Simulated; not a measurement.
# CeO2 (Fm-3m): phonons and vibrational spectra, part 2 of 2

How does CeO2 (Fm-3m) vibrate, and is this structure a minimum?

DFT PBEsol+U, scalar-relativistic, plane waves, PAW.

So far. Step 4 (Relaxing to small forces for the phonons): The forces vanish by symmetry and the pressure is -0.008 GPa, within the tolerances set. The cell now holds 13.20 Å³/atom. The relaxed cell has a = 5.410 Å (conventional setting).

## 5. Zone-centre response

The zone centre is the only wavevector solved here; it holds the modes that light can see, as far as symmetry allows. The response to a homogeneous field gives the Born charges and the dielectric tensor.

input.yaml

```yaml
crystal:
  lattice:
    - [0.0, 2.705177073, 2.705177073]
    - [2.705177073, 0.0, 2.705177073]
    - [2.705177073, 2.705177073, 0.0]
  atoms:
    - { symbol: Ce, position: [0.0, 0.0, 0.0] }
    - { symbol: O, position: [0.25, 0.25, 0.25] }
    - { symbol: O, position: [0.75, 0.75, 0.75] }
kpoints:
  mp_grid: { grid: [8, 8, 8] }
hamiltonian:
  xc: pbesol
  hubbard:
    sites: [{ species: Ce, l: f, u_eff: 5.0 }]
    projectors: ortho-atomic
scf:
  occupations: { method: fixed }
  convergence: { dr2_threshold: 1.0e-10 }
output:
  eigenvalues: true
phonons:
  method: dfpt
  dielectric: true
  rigid_motions: translations
```

Launch:

```sh
> dft run input.yaml --threads 4 --pin off --max-ram 15360MiB --backend cpu --events-out ev --progress --plain --runs-dir out
```

Numbers of over 12 decimals in the logs are rounded to 6 here.

The program printed:

```text
[...]
Crystal: 3 atoms, lattice volume = 39.593 Å³
Basis set: ecut = 420 eV, 749 PW (Γ), exchange–correlation on 54×54×54 points (8 copies of the dense FFT grid, shifted against one another)
Bands: 16, of which v1, the nominal top of the filled ones, is band 12 counted from 1 (11 counted from 0)
Symmetry: 48 space group operations
k-points: 95 of 512 (irreducible under 4 space group operations, time reversal used)
[...]
SCF iter   1: F=—  HF=-7614.070361 eV  |F-HF|=—  |Δ(HF+E_count)|=         —  Δρ=2.14e-1  dr2=1.05e1  ethr=3.10e-3  ⟨swp⟩=3.0  Hψ=6735  notcnv=0  defer=55
[...]
SCF iter  15: F=-7609.943368 eV  HF=-7609.943368 eV  |F-HF|=5.46e-12  |Δ(HF+E_count)|=  7.64e-11  Δρ=1.14e-7  dr2=5.59e-12  ethr=1.00e-12  ⟨swp⟩=12.2  Hψ=12264  notcnv=0
SCF 1 converged in 15 iterations: F = -7609.943368 eV  dr2 = 5.59e-12
[...]
DFPT response loops at Γ: preconditioner auto → none (the input reference at scf.mixing.eps_inf says where Resta's filter doesn't serve); β = 0.50; Broyden in place of MSR1
── the response to a field inside a basis, on 8×8×8 k-points: an SCF that follows is theirs, and a resumed run solves both again ──
Bands: 13, of which v1, the nominal top of the filled ones, is band 12 counted from 1 (11 counted from 0)
k-points: 60 of 512 (irreducible under 12 space group operations)
[...]
Eigensolver: Dense (60 Hₖ)
SCF iter   1: F=—  HF=-7609.945347 eV  |F-HF|=—  |Δ(HF+E_count)|=         —  Δρ=5.59e-4  dr2=1.93e-5  ethr=1.00e-1
[...]
SCF iter   7: F=-7609.945353 eV  HF=-7609.945353 eV  |F-HF|=1.00e-11  |Δ(HF+E_count)|=  8.19e-12  Δρ=1.49e-7  dr2=9.37e-12  ethr=1.00e-12
SCF 1 converged in 7 iterations: F = -7609.945353 eV  dr2 = 9.37e-12
[...]
SCF converged after 15 iterations
Free energy (F): -7609.943368 eV
[...]
Internal energy: -7609.943368 eV  (E = F + TS)
E sigma→0 (E₀):  -7609.943368 eV
Fermi energy:    11.405520 eV
[...]
--- Band table (eV; the first three rows and the last of 95) ---
  k-point 0: bands = [... 8 lower, 7.2864, 10.9328, 10.9328, 10.9328, 13.8745, 14.2088, 14.2088, 14.2088]
  k-point 1: bands = [... 8 lower, 7.6986, 10.7465, 10.8321, 10.8321, 13.8928, 14.1898, 14.1898, 14.2099]
  k-point 2: bands = [... 8 lower, 8.6754, 10.3987, 10.6598, 10.6598, 13.9430, 14.1254, 14.1254, 14.2126]
  k-point 94: bands = [... 8 lower, 10.2539, 10.2539, 10.6070, 10.7362, 13.8782, 14.0213, 14.0213, 14.2324]
Occupation matrices written to <dir>
--- Phonons (Γ-DFPT): 2 representative perturbations + reference, on 95 of 512 k-points (Σ response iterations 20) ---
  k mesh reduced under 4 symmetry operations, with k and −k counted as one. Each operation leaves every solved perturbation unchanged. A smaller set is not considered because the run has a Hubbard term
  ASR residual: 9.219e-5 → 0.000e0 eV/Å²; symmetrization residual: 6.060e-8 eV/Å²
  ASR residual per site (eV/Å²): 9.22e-5 1.95e-5 1.95e-5
  Γ frequencies (cm⁻¹): 0.00 0.00 0.00 279.55 279.55 279.55 446.92 446.92 446.92
  ε∞ (high-frequency dielectric tensor):
        6.489830    -0.000000     0.000000
       -0.000000     6.489830     0.000000
        0.000000     0.000000     6.489830
  ε⁰ (static dielectric tensor: ions relaxed, cell fixed):
       25.306899     0.000000     0.000000
        0.000000    25.306899    -0.000000
        0.000000    -0.000000    25.306899
  ε⁰ − ε∞ (ionic part):
       18.817070     0.000000     0.000000
        0.000000    18.817070    -0.000000
        0.000000    -0.000000    18.817070
  softest optical mode at Γ: 279.55 cm⁻¹; the repairs (sum rule, projections) moved no ω² at Γ by more than (0.58 cm⁻¹)²
  Born effective charges Z* (e; rows j = field, columns β = displacement):
    site 0:
         5.55171    0.00000   -0.00000
        -0.00000    5.55171   -0.00000
         0.00000    0.00000    5.55171
    site 1:
        -2.77586   -0.00000    0.00000
         0.00000   -2.77586    0.00000
        -0.00000   -0.00000   -2.77586
    site 2:
        -2.77586   -0.00000    0.00000
         0.00000   -2.77586    0.00000
        -0.00000   -0.00000   -2.77586
  Z* charge neutrality: 4.020e-4 e pre-enforcement
  solved inside a basis spanned on kpoints, on 8×8×8 k-points, its susceptibility summed on 12×12×12: ε∞ is read to err by 1.9e-2, Z* by 1.9e-2 e (field_mesh: kpoints solves on kpoints); Z* is corrected for what the basis lacks
  optical modes at Γ without the LO–TO term, one row a degenerate level:
      ω (cm⁻¹)  modes    IR ((D/Å)²/amu)
        279.55      3            81.8922
        446.92      3             0.0000
  optical modes at Γ + LO–TO along q̂ = [1.0000, 0.0000, 0.0000]:
      ω (cm⁻¹)  modes    IR ((D/Å)²/amu)
        279.55      2            54.5948
        446.92      3             0.0000
        552.03      1            27.2974
  optical modes at Γ + LO–TO along q̂ = [0.0000, 1.0000, 0.0000]:
      ω (cm⁻¹)  modes    IR ((D/Å)²/amu)
        279.55      2            54.5948
        446.92      3             0.0000
        552.03      1            27.2974
  optical modes at Γ + LO–TO along q̂ = [0.0000, 0.0000, 1.0000]:
      ω (cm⁻¹)  modes    IR ((D/Å)²/amu)
        279.55      2            54.5948
        446.92      3             0.0000
        552.03      1            27.2974
```

The job ended after 22 s (4 threads of Intel Xeon Platinum 8375C at 2.90GHz (Ice Lake), shared host; peak memory 0.73 GiB).

In the SCF lines HF is the Harris–Foulkes energy and dr2 the Hartree energy of the density residual, in eV; the loop may stop once dr2 is under the threshold and the program's other checks hold. Hψ counts applications of the Hamiltonian.

This step gave:

| Property | Result |
| --- | --- |
| sum-rule residual before enforcement | 9.22e-5 eV/Å² |
| miss of the charge sum rule | 4.02e-4 e |
| estimated error of the dielectric tensor | 0.01881 |
| estimated error of the Born charges | 0.01893 e |
| point group | m-3m |
| highest optical mode at the zone centre (no LO-TO term) | 446.9 cm⁻¹ |
| lowest optical zone-centre mode | 279.6 cm⁻¹ |
| mean high-frequency dielectric constant | 6.490 |
| largest Born charge (third of the trace) | 5.552 e |
| mean static dielectric constant | 25.31 |
| top of the zone-centre spectrum with the field | 552.0 cm⁻¹ |

Without the LO-TO term. Patterns of degenerate modes are one choice out of their space. Modes at Γ, with each element's share of the kinetic energy:

| mode | frequency (cm⁻¹) | symmetry | Ce % | O % |
| --- | --- | --- | --- | --- |
| 1 | 0.0 | acoustic | 81 | 19 |
| 2 | 0.0 | acoustic | 81 | 19 |
| 3 | 0.0 | acoustic | 81 | 19 |
| 4 | 279.6 | T1u | 19 | 81 |
| 5 | 279.6 | T1u | 19 | 81 |
| 6 | 279.6 | T1u | 19 | 81 |
| 7 | 446.9 | T2g | 0 | 100 |
| 8 | 446.9 | T2g | 0 | 100 |
| 9 | 446.9 | T2g | 0 | 100 |

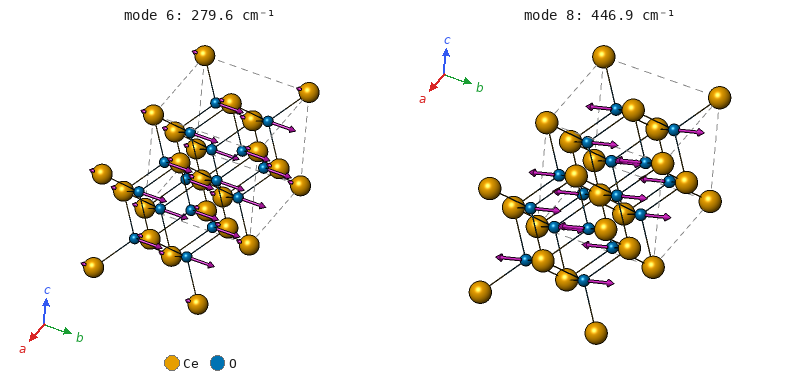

Displacement patterns of modes 6 and 8 at Γ; arrows are exaggerated. 2×1×1 conventional cells are drawn. Some periodic images of atoms are drawn too.

Optical modes at the zone centre, without and with the macroscopic field of the longitudinal modes; each column is sorted by frequency, so a row need not hold one and the same mode. Modes with and without the field, by row:

| rank among optical modes | no field (cm⁻¹) | q along (1, 0, 0) (cm⁻¹) |
| --- | --- | --- |
| 1 | 279.6 | 279.6 |
| 2 | 279.6 | 279.6 |
| 3 | 279.6 | 446.9 |
| 4 | 446.9 | 446.9 |
| 5 | 446.9 | 446.9 |
| 6 | 446.9 | 552 |

Born charge (rows field, columns displacement) (e), principal values of the symmetric part by kind of site:

| atom | atoms with these values | low | middle | high | mean |
| --- | --- | --- | --- | --- | --- |
| Ce1 | 1 | 5.55 | 5.55 | 5.55 | 5.55 |
| O2 | 2 | -2.78 | -2.78 | -2.78 | -2.78 |

In full for O2:

```
-2.78  0.00  0.00
 0.00 -2.78  0.00
 0.00  0.00 -2.78
```

High-frequency dielectric tensor:

```
6.49 0.00 0.00
0.00 6.49 0.00
0.00 0.00 6.49
```

Static dielectric tensor (ions relaxed, fixed cell):

```
25.31  0.00  0.00
 0.00 25.31  0.00
 0.00  0.00 25.31
```

Transverse modes. Infrared lines, with heights relative to the strongest:

| position (cm⁻¹) | label | relative intensity |
| --- | --- | --- |
| 280 | T1u | 100 |
| 447 | T2g | 0.0 |

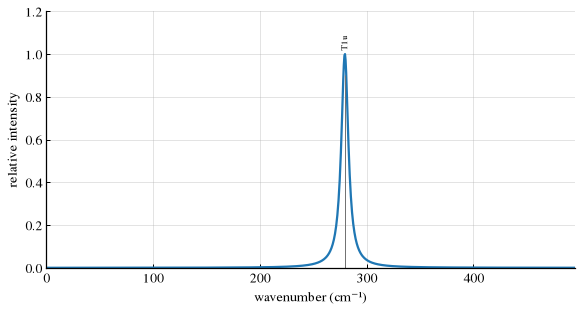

The infrared spectrum, broadened with Lorentzians of width 8 cm⁻¹; bars mark the lines.

Before it was imposed, the acoustic sum rule was missed by 9.2e-5 eV/Å² and the charge sum rule by 4.0e-4 e. Small misses are needed for a sound result but don't prove that mesh and cutoff are converged. The lowest optical mode is real, 280 cm⁻¹.

## 6. Results

```yaml
space_group_after_relaxation_within_0p01_a: Fm-3m
volume_per_atom: 13.2 Å³
gap_on_the_k_mesh: 2.38 eV
highest_optical_mode_at_the_zone_centre_no_lo_to_term: 447 cm⁻¹
top_of_the_zone_centre_spectrum_with_the_field: 552 cm⁻¹
lowest_optical_zone_centre_mode: 280 cm⁻¹
mean_high_frequency_dielectric_constant: 6.49
mean_static_dielectric_constant: 25.3
largest_born_charge_third_of_the_trace: 5.55 e
imaginary_modes_at_gamma_the_only_wavevector_solved: none
```

In words: The structure is stable against zone-centre distortions, since no mode there is imaginary; other wavevectors were not solved, so zone-boundary instabilities are untested. Without the field, the optical modes at Γ span 280 to 447 cm⁻¹. No dispersion was computed. The highest mode in this list at Γ, 446.9 cm⁻¹, is mostly motion of O (100 % of the kinetic energy). With the macroscopic field of the longitudinal modes the top of the zone-centre spectrum lies at 552 cm⁻¹, against 447 cm⁻¹ without it. Lattice motion raises the mean dielectric constant from 6.490 to 25.31. The strongest infrared line is at 280 cm⁻¹. Spin-orbit coupling is left out, which can matter for the heavy elements here. These are harmonic frequencies at zero temperature: anharmonic shifts, linewidths and thermal expansion are left out.

Computed beside measured:

| quantity | measured | PBEsol+U, PAW |
| --- | --- | --- |
| lattice constant a (Å) | 5.41168 | 5.410 (-0.0 %) |
| Raman mode, F2g (cm⁻¹) | 465 | 447 (-3.9 %) |

Measured values from pmc:5294393 (2017) and arxiv:1205.3334 (2012).

**Verdict.** The lattice constant a matches within 0.05 %: good agreement. The Raman mode is off by -3.9 %: fair agreement. The grades are ours: good and fair within 0.7 and 1.5 % for the lattice constant a and 3 and 7 % for the Raman mode. Zero-point motion and thermal expansion (measured at up to 300 K) are not in the computed lattice constants and Raman mode.

[Logs are printed without paths, hosts, clocks, repeated set-up lines and the standing remarks that a program may print on its own settings, such as how far it seeks lower states.]

[Hosts, paths, dates, database ids (printed as entryN), source tags and the programs' standing remarks are cut or masked in the printed files.]
